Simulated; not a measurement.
# Magnetic order in a calculation of CaMn₂O₄

CaMn₂O₄ in the triclinic space group P1̄. Collinear spins, LDA+U. Red arrows stand for moments up, blue ones for moments down; the arrows' direction in space is only a way to draw them. Other atoms are drawn small. Thin lines mark a cell that repeats in the calculation.

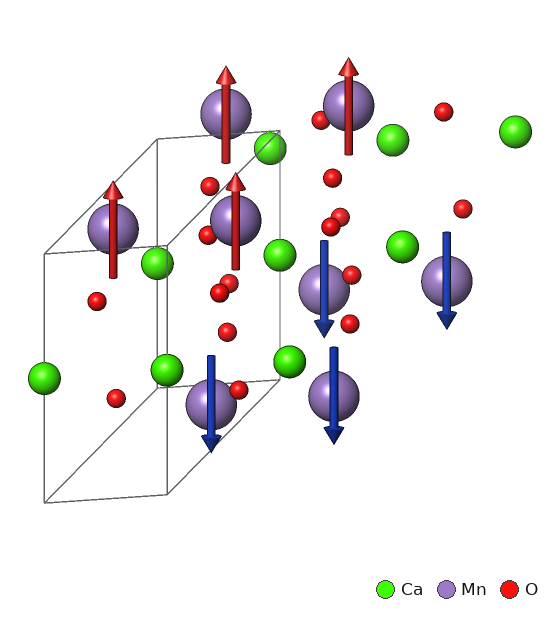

The Mn atoms carry 3.25 μB each, as the program attributes them to the atoms. Counted once each, as many moments point up as down, so the order is antiferromagnetic; the picture shows some atoms more than once. Seen from any one Mn atom, the one Mn at 2.83 Å is antiparallel; the one Mn at 2.87 Å is antiparallel; the one Mn at 2.91 Å is antiparallel. One run doesn't tell whether another order has a lower energy.

The run (SCF, LDA+U, spin-polarised, CaMn2O4, 7 atoms, k-mesh 8×6×4, cutoff 420 eV) took 33 s on 4 threads of Arm Neoverse V1, shared host.
